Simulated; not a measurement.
**Geometry relaxation of Ag4N (part 1 of 2)**

System: Ag4N (slab, 5 atoms in the cell).
Method: DFT PBEsol, scalar-relativistic, plane waves, PAW, no spin polarisation.

The structure derives from an entry of the Crystallography Open Database. The input holds or restrains some coordinates. It belongs to a series of runs on one base structure; here: N over the place (0/3, 1/3) of the surface cell, its height relaxed.

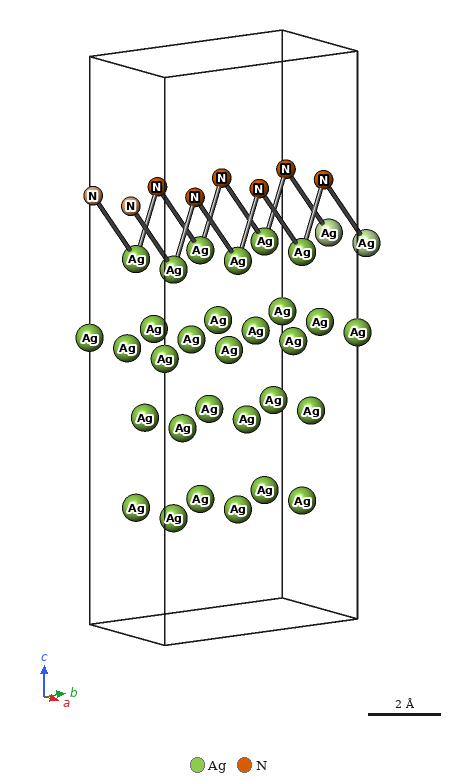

Figure 1. The input geometry (ball-and-stick view of the 2 × 3 repeat of the cell, with the vacuum cut short, seen slightly off an axis; neighbours outside the cell are drawn fainter). An atom can appear more than once, as a periodic image.

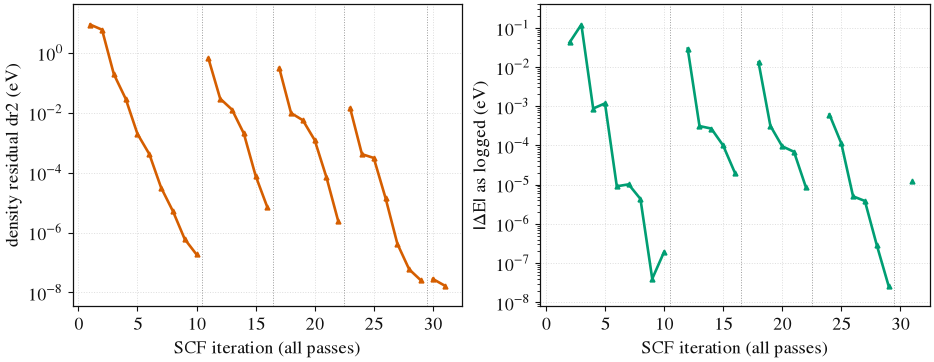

Figure 2. Convergence of the self-consistent field: density residual dr2 and size of the energy change against the SCF iteration. The dotted lines part the SCF passes of the relaxation: geometry steps, rejected trials and re-solves on a re-selected basis. The 5 passes take 2 to 10 iterations each, 31 in all.

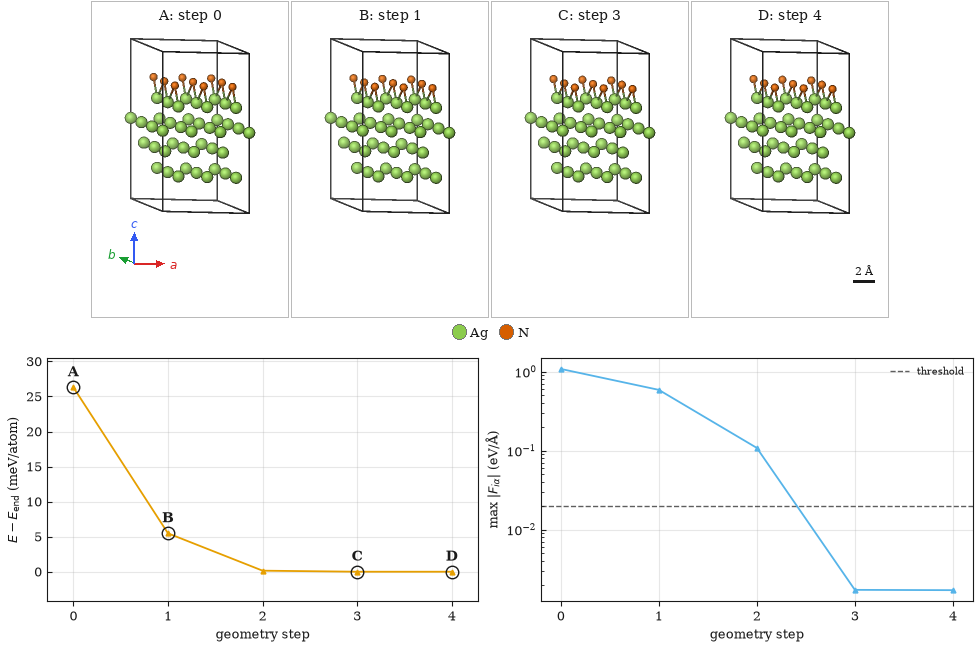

Figure 3. Frames of the restrained relaxation (ball-and-stick view of the 3 × 3 repeat of the cell, with the vacuum cut short, seen slightly off an axis) above the curves, on which the letters mark them (the first geometry is step 0 here and step 1 in the log).

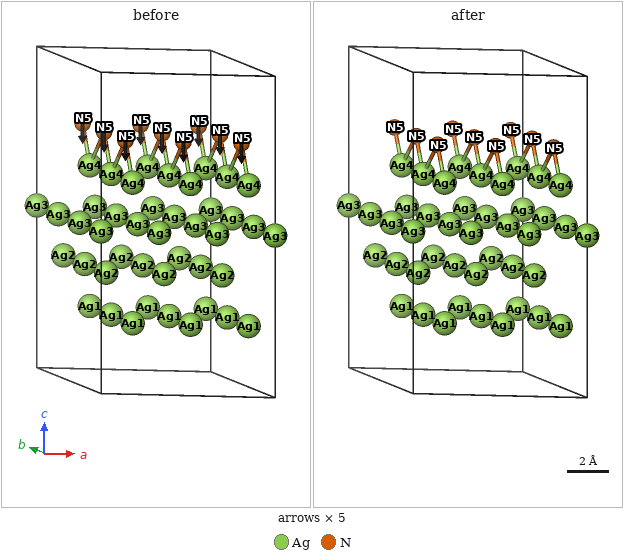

Figure 4. Before (left) and after (right) the restrained relaxation, at one scale (ball-and-stick view of the 3 × 3 repeat of the cell, with the vacuum cut short, seen slightly off an axis). The black arrows give the displacements, magnified 5 times. N5 moves most: 0.21 Å. Ag stays in place. The cell doesn't change. Among the contacts that change: Ag4–N5 2.163 → 1.978 Å. Among the angles that change: N5–Ag4–N5 70.8° → 76.7°, Ag4–N5–Ag4 70.8° → 76.7°. After 4 geometry steps the energy has fallen by 26.3 meV per atom. Largest force component left free by the constraints: 1.1 eV/Å at the start, 0.0017 eV/Å at the end. (Atoms are counted from 1 in the order of the input.)

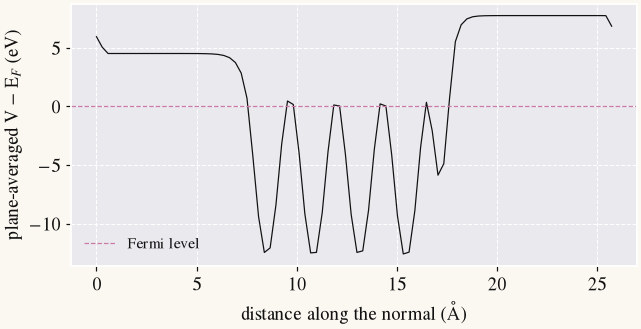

Figure 5. Plane average of the electrostatic potential energy of an electron across the cell, from the Fermi level. The vacuum level lies 7.76 eV above the Fermi level on the upper side and 4.52 eV on the lower.

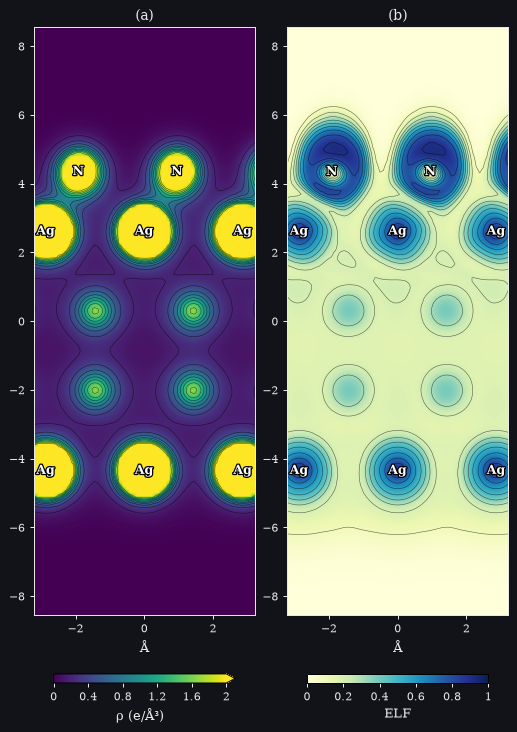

Figure 6. (a) valence electron density; (b) electron localisation function on the (100) plane of the calculation cell, a cut from vacuum to vacuum. The section cuts through Ag and N sites. Ag–N (1.98 Å): ρ is about 0.95 e/Å³ halfway; the ELF is about 0.25 at the midpoint; no shared pair; the contact is polar. The density dies away to nearly zero in the vacuum. The strong features right at Ag lie inside the PAW spheres (semicore, d or f shells) and say nothing about bonding. In a PAW calculation such maps are meaningful between the atoms, not at the nuclei.

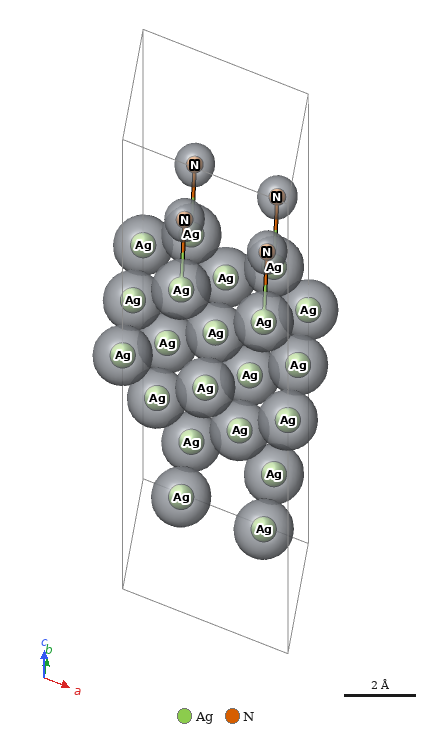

Figure 7. Isosurface of the valence charge density (pseudo) at 1.5 e/Å³ (grey), seen at an oblique angle. Sticks mark near contacts. At this value the density breaks into separate islands; it holds about 75 % of the electrons treated as valence (semicore included). It is pinched off along the Ag–N (1.98 Å) contacts. On the grid the lowest density along these lines, outside the cores, is 0.9 e/Å³ (Ag–N, 1.98 Å).

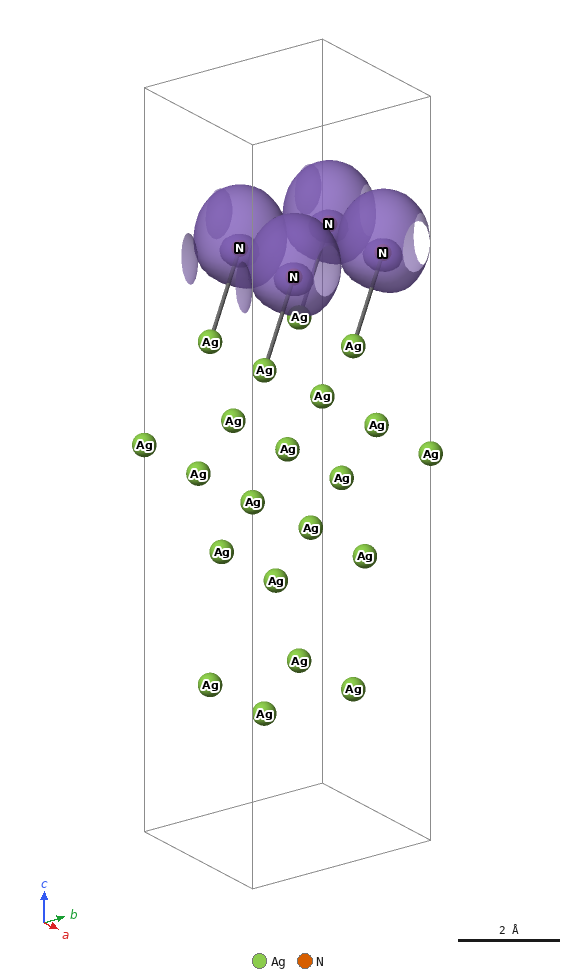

Figure 8. Isosurface of the electron localisation function at 0.65 (purple), seen slightly off an axis. Only the valence region is drawn (cores and ρ < 0.01 e/Å³ removed). Sticks mark near contacts. Along the contacts the grid gives the following. Ag–N (1.98 Å): the ELF is about 0.25 at the midpoint; a polar contact without a shared pair, in a metal.

The input that produced these results follows, with the program's output.

Input file
```yaml
crystal:
  lattice:
    - [2.8669036825, 0.0, 0.0]
    - [-1.4334518412, 2.4828114192, 0.0]
    - [0.0, 0.0, 26.0224511637]
  atoms:
    - { symbol: Ag, position: [0.6666666667, 0.3333333333, 0.3266410203] }
    - { symbol: Ag, position: [0.3333333333, 0.6666666667, 0.4165947699] }
    - { symbol: Ag, position: [0.0, 0.0, 0.5051670356] }
    - { symbol: Ag, position: [0.6666666667, 0.3333333333, 0.594215438] }
    - { symbol: "N", position: [0.6666666667, 0.6666666667, 0.6687664473] }
basis:
  ecutwfc: 420
kpoints:
  mp_grid: { grid: [12, 12, 1] }
hamiltonian:
  xc: pbesol
scf:
  occupations: { method: gaussian, width: 0.1 }
output:
  forces: true
  eigenvalues: true
  write_density: true
  write_potential: true
  elf: true
  volumetric_format: npy
relax:
  adjacent_minimum: "off"
  f_tol: 0.02
  max_steps: 25
  constraints: [{ sites: [0, 1, 2, 3] }, { site: 4, fix: xy }]
efield:
  axis: 3
  dipole_correction: true
  ramp_width: 0.04
```

Launched with:
```bash
dft run input.yaml --threads 2 --pin off --max-ram 5120MiB --backend cpu --events-out ev --progress --plain --runs-dir out
```

Log
```
Engine: dft, x86_64-unknown-linux-gnu
Pseudopotentials: kind: paw
Pseudopotential: Ag, paw, valence charge 19, recommended cutoff 420 eV (normal), Ag.paw
Pseudopotential: N, paw, valence charge 5, recommended cutoff 420 eV (normal), N.paw
Functional definition: PBEsol
  exchange = pbesol_x
  correlation = pbesol_c
Crystal: 5 atoms, lattice volume = 185.227 Å³
Basis set: ecut = 420 eV, 3639 PW (Γ), exchange–correlation on 40×40×360 points (8 copies of the dense FFT grid, shifted against one another)
Bands: 49, of which v1, the nominal top of the filled ones, is band 41 counted from 1 (40 counted from 0)
Symmetry: 1 space group operations
Space group: P1 (ITA 1), of the structure as read, at distance tolerance 5.7e-5 Å
k-points: 74 of 144 (time reversal used)
Non-local potential: Ag, projectors of the file, l = 0: 3, l = 1: 2, l = 2: 2, l = 3: 1
Non-local potential: N, projectors of the file, l = 0: 2, l = 1: 2, l = 2: 1
PAW form: soft (Blöchl's): semilocal exchange-correlation on the pseudo side does not see the compensation charge
PAW frozen core: Ag, regenerated for the run's functional, and the local potential with it (the file was generated under x = pbe(κ = 0.804, μ = 0.2195149727645171), c = pbe(β = 0.06672455060314922))
PAW frozen core: N, regenerated for the run's functional, and the local potential with it (the file was generated under x = pbe(κ = 0.804, μ = 0.2195149727645171), c = pbe(β = 0.06672455060314922))
PAW one-centre angular grid: Ag, 590 points (default); XC on 64 Gauss nodes
PAW one-centre angular grid: N, 110 points (default); XC on 64 Gauss nodes
Initial density: superposition of atomic densities (neutral atoms: chi_scale 0, normalization atom), corrected by the library's trained network
Initial wavefunctions: pseudopotential atomic-orbital guess
Functional: x = pbesol(κ = 0.804, μ = 0.12345679012345678), c = pbesol(β = 0.046)
SCF iter   1: F=—  HF=-30461.902009 eV  |F-HF|=—  |Δ(HF+E_count)|=         —  Δρ=1.96e-2  dr2=8.61e0  ethr=1.77e-3  p=-0.148 e·Å  D=-1.44e-1 V/Å  ΔV_dip=3.75 eV  dr2_dipole=4.31e0  V_vac-E_F(+/−)=7.87/4.12 eV  ⟨swp⟩=10.0  Hψ=16809  notcnv=0  defer=43
efield: sawtooth ramp at fractional position 0.9777 (placed from the atoms, in the widest stretch of the axis that holds none; the zero of the levels goes with the place), width 0.0400; the density the first Hamiltonian is built on has a dipole p = -0.148 e·Å; the dipole correction subtracts the counter field D = -1.44e-1 V/Å, which shifts the + side's vacuum level by +3.75 eV against the − side's; the planar-averaged density in the ramp window peaks in size at 6.3e-6 e/Å³
preconditioner: auto → LDOS  [metal: Δε(μ)=0.024 eV  Ē_g=9.163 eV  σ=0.100 eV  W_gap=0.13  n_scr=18 (ndim 8)  ℏωp=19.1 eV  f_vac=0.548  D(μ)=2.34/eV (n_scr^D=12)  β→1.0]
SCF iter   2: F=—  HF=-30461.859981 eV  |F-HF|=—  |Δ(HF+E_count)|=   4.20e-2  Δρ=1.55e-2  dr2=5.81e0  ethr=1.77e-3  p=-0.100 e·Å  D=-9.75e-2 V/Å  ΔV_dip=2.54 eV  dr2_dipole=2.80e0  V_vac-E_F(+/−)=7.65/5.12 eV  ⟨swp⟩=3.3  Hψ=6330  notcnv=0  defer=226
SCF iter   3: F=—  HF=-30461.740188 eV  |F-HF|=—  |Δ(HF+E_count)|=   1.20e-1  Δρ=3.47e-3  dr2=1.91e-1  ethr=1.77e-3  p=-0.118 e·Å  D=-1.15e-1 V/Å  ΔV_dip=2.99 eV  dr2_dipole=1.00e-1  V_vac-E_F(+/−)=7.77/4.77 eV  ⟨swp⟩=2.0  Hψ=4110  notcnv=0  defer=177
SCF iter   4: F=—  HF=-30461.741061 eV  |F-HF|=—  |Δ(HF+E_count)|=   8.73e-4  Δρ=2.32e-3  dr2=2.90e-2  ethr=2.36e-4  p=-0.126 e·Å  D=-1.23e-1 V/Å  ΔV_dip=3.20 eV  dr2_dipole=5.54e-3  V_vac-E_F(+/−)=7.79/4.59 eV  ⟨swp⟩=1.5  Hψ=3829  notcnv=0  defer=201
SCF iter   5: F=—  HF=-30461.739877 eV  |F-HF|=—  |Δ(HF+E_count)|=   1.18e-3  Δρ=6.28e-4  dr2=1.94e-3  ethr=3.58e-5  p=-0.128 e·Å  D=-1.26e-1 V/Å  ΔV_dip=3.27 eV  dr2_dipole=6.06e-6  V_vac-E_F(+/−)=7.81/4.54 eV  ⟨swp⟩=2.1  Hψ=4803  notcnv=0  defer=201
SCF iter   6: F=—  HF=-30461.739868 eV  |F-HF|=—  |Δ(HF+E_count)|=   9.11e-6  Δρ=3.09e-4  dr2=4.15e-4  ethr=2.39e-6  p=-0.129 e·Å  D=-1.26e-1 V/Å  ΔV_dip=3.28 eV  dr2_dipole=9.60e-6  V_vac-E_F(+/−)=7.82/4.53 eV  ⟨swp⟩=1.9  Hψ=4920  notcnv=0  defer=199
SCF iter   7: F=—  HF=-30461.739858 eV  |F-HF|=—  |Δ(HF+E_count)|=   1.02e-5  Δρ=7.93e-5  dr2=3.14e-5  ethr=5.13e-7  p=-0.130 e·Å  D=-1.27e-1 V/Å  ΔV_dip=3.30 eV  dr2_dipole=1.91e-7  V_vac-E_F(+/−)=7.82/4.52 eV  ⟨swp⟩=2.2  Hψ=4541  notcnv=0  defer=196
iter 8 did not close the SCF: its close was put off until two iterations running show no level that it waits for move by more than its bar (scf_convergence_deferred on its scf_iter line)
SCF iter   8: F=-30461.739857 eV  HF=-30461.739862 eV  |F-HF|=5.03e-6  |Δ(HF+E_count)|=   4.34e-6  Δρ=3.41e-5  dr2=5.16e-6  ethr=1.23e-8  p=-0.130 e·Å  D=-1.27e-1 V/Å  ΔV_dip=3.30 eV  dr2_dipole=1.38e-6  V_vac-E_F(+/−)=7.82/4.53 eV  ⟨swp⟩=22.3  Hψ=36616  notcnv=0
iter 9 did not close the SCF: its close was put off until two iterations running show no level that it waits for move by more than its bar (scf_convergence_deferred on its scf_iter line)
SCF iter   9: F=-30461.739862 eV  HF=-30461.739862 eV  |F-HF|=1.61e-7  |Δ(HF+E_count)|=   4.01e-8  Δρ=1.58e-5  dr2=6.01e-7  ethr=6.37e-9  p=-0.130 e·Å  D=-1.27e-1 V/Å  ΔV_dip=3.29 eV  dr2_dipole=2.79e-8  V_vac-E_F(+/−)=7.82/4.53 eV  ⟨swp⟩=12.9  Hψ=30738  notcnv=0
SCF iter  10: F=-30461.739862 eV  HF=-30461.739862 eV  |F-HF|=1.28e-7  |Δ(HF+E_count)|=   1.93e-7  Δρ=4.24e-6  dr2=1.85e-7  ethr=7.43e-10  p=-0.130 e·Å  D=-1.27e-1 V/Å  ΔV_dip=3.29 eV  dr2_dipole=7.26e-8  V_vac-E_F(+/−)=7.82/4.53 eV  ⟨swp⟩=11.7  Hψ=28184  notcnv=0
SCF 1 converged in 10 iterations: F = -30461.739862 eV  dr2 = 1.85e-7
  greatest PAW one-centre occupation: 1.001 electrons in one spin orbital (limit 2), on the Ag atom at site 3 (counted from 0), in its partial waves of l = 0
relax step   1: F+E_penalty+E_count = -30461.73986228 eV  Δ(F+E_penalty+E_count) = +0.000e0 eV  max|allowed force component| = 1.085e0 eV/Å  Δτ_max = 0.0000 Å  (10 SCF iters, dr2 threshold 1.00e-5 eV, accepted)
Initial density: handed on by an earlier stage of this run
Initial wavefunctions: those handed on with the density
iter 1 solved again at ethr=8.05e-4 eV; its pass at ethr=3.10e-3 eV (dr2=6.52e-1 eV) is discarded
SCF iter   1: F=—  HF=-30461.873397 eV  |F-HF|=—  |Δ(HF+E_count)|=         —  Δρ=1.14e-2  dr2=6.50e-1  ethr=8.05e-4  p=-0.130 e·Å  D=-1.27e-1 V/Å  ΔV_dip=3.29 eV  dr2_dipole=2.15e-1  V_vac-E_F(+/−)=7.86/4.57 eV  ⟨swp⟩=1.0  Hψ=10004  notcnv=0  defer=195
efield: sawtooth ramp at fractional position 0.9777 (handed on by an earlier solve), width 0.0400; the density the first Hamiltonian is built on has a dipole p = -0.130 e·Å; the dipole correction subtracts the counter field D = -1.27e-1 V/Å, which shifts the + side's vacuum level by +3.29 eV against the − side's; the planar-averaged density in the ramp window peaks in size at 4.9e-7 e/Å³
preconditioner: auto → LDOS  [metal: Δε(μ)=0.008 eV  Ē_g=9.242 eV  σ=0.100 eV  W_gap=0.05  n_scr=18 (ndim 8)  ℏωp=19.1 eV  f_vac=0.552  D(μ)=3.62/eV (n_scr^D=14)  β→1.0]
SCF iter   2: F=—  HF=-30461.844016 eV  |F-HF|=—  |Δ(HF+E_count)|=   2.94e-2  Δρ=4.02e-3  dr2=2.92e-2  ethr=8.03e-4  p=-0.130 e·Å  D=-1.27e-1 V/Å  ΔV_dip=3.30 eV  dr2_dipole=7.04e-3  V_vac-E_F(+/−)=7.81/4.50 eV  ⟨swp⟩=2.1  Hψ=3792  notcnv=0  defer=195
SCF iter   3: F=—  HF=-30461.844328 eV  |F-HF|=—  |Δ(HF+E_count)|=   3.12e-4  Δρ=1.55e-3  dr2=1.26e-2  ethr=3.61e-5  p=-0.129 e·Å  D=-1.26e-1 V/Å  ΔV_dip=3.29 eV  dr2_dipole=2.16e-3  V_vac-E_F(+/−)=7.82/4.53 eV  ⟨swp⟩=2.0  Hψ=5774  notcnv=0  defer=195
SCF iter   4: F=—  HF=-30461.844060 eV  |F-HF|=—  |Δ(HF+E_count)|=   2.69e-4  Δρ=7.77e-4  dr2=2.02e-3  ethr=1.55e-5  p=-0.129 e·Å  D=-1.26e-1 V/Å  ΔV_dip=3.27 eV  dr2_dipole=1.39e-4  V_vac-E_F(+/−)=7.79/4.52 eV  ⟨swp⟩=1.3  Hψ=3472  notcnv=0  defer=195
SCF iter   5: F=—  HF=-30461.843959 eV  |F-HF|=—  |Δ(HF+E_count)|=   1.00e-4  Δρ=1.16e-4  dr2=7.82e-5  ethr=2.49e-6  p=-0.128 e·Å  D=-1.25e-1 V/Å  ΔV_dip=3.27 eV  dr2_dipole=1.92e-6  V_vac-E_F(+/−)=7.79/4.52 eV  ⟨swp⟩=2.0  Hψ=4036  notcnv=0  defer=195
SCF iter   6: F=-30461.843973 eV  HF=-30461.843979 eV  |F-HF|=6.53e-6  |Δ(HF+E_count)|=   2.00e-5  Δρ=4.50e-5  dr2=6.85e-6  ethr=9.08e-8  p=-0.128 e·Å  D=-1.25e-1 V/Å  ΔV_dip=3.26 eV  dr2_dipole=1.35e-6  V_vac-E_F(+/−)=7.79/4.52 eV  ⟨swp⟩=22.9  Hψ=39630  notcnv=0
SCF 2 converged in 6 iterations: F = -30461.843973 eV  dr2 = 6.85e-6
relax step   2: F+E_penalty+E_count = -30461.84397271 eV  Δ(F+E_penalty+E_count) = -1.041e-1 eV  max|allowed force component| = 5.890e-1 eV/Å  Δτ_max = 0.1206 Å  (6 SCF iters, dr2 threshold 7.35e-5 eV, accepted)
```

The PBEsol relaxation behind this (5 atoms in its input) took 1.9 min of wall time on 2 threads of Intel Xeon Platinum 8488C (Sapphire Rapids), with a peak memory of 0.81 GiB. The host was shared, and the program was a development build.
